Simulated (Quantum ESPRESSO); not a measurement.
# Which axis? Three views of MnCoGe

MnCoGe, hexagonal, space group P6₃/mmc (No. 194), with a = 4.028 Å and c = 5.036 Å. Cell and atoms were relaxed with PBEsol in Quantum ESPRESSO.

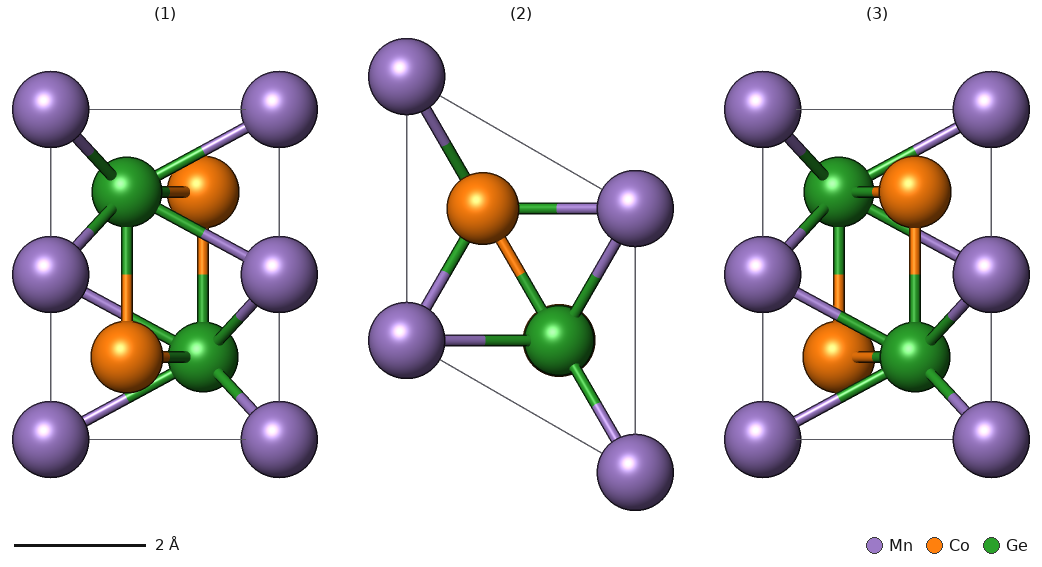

**Which panel looks down c?** Panel (2). Down c the outline of a hexagonal cell is a rhombus with angles of 60° and 120°, 4.03 Å on a side. The other two show rectangles of 3.49 by 5.04 Å, since a and b make an angle of 120° and so one of them is seen foreshortened.

Atoms that lie behind one another merge in such a view: the 16 balls drawn show at 10 places down a, 10 places down b and 6 places down c.

The run (Quantum ESPRESSO's pw.x, cell relaxation, PBEsol, spin-polarised, MnCoGe, 6 atoms, k-mesh 6×6×6, cutoff 1306.1 eV) took 14 min on 4 MPI ranks of Arm Neoverse V1, shared host.

[This study's Quantum ESPRESSO runs used version 7.5.]
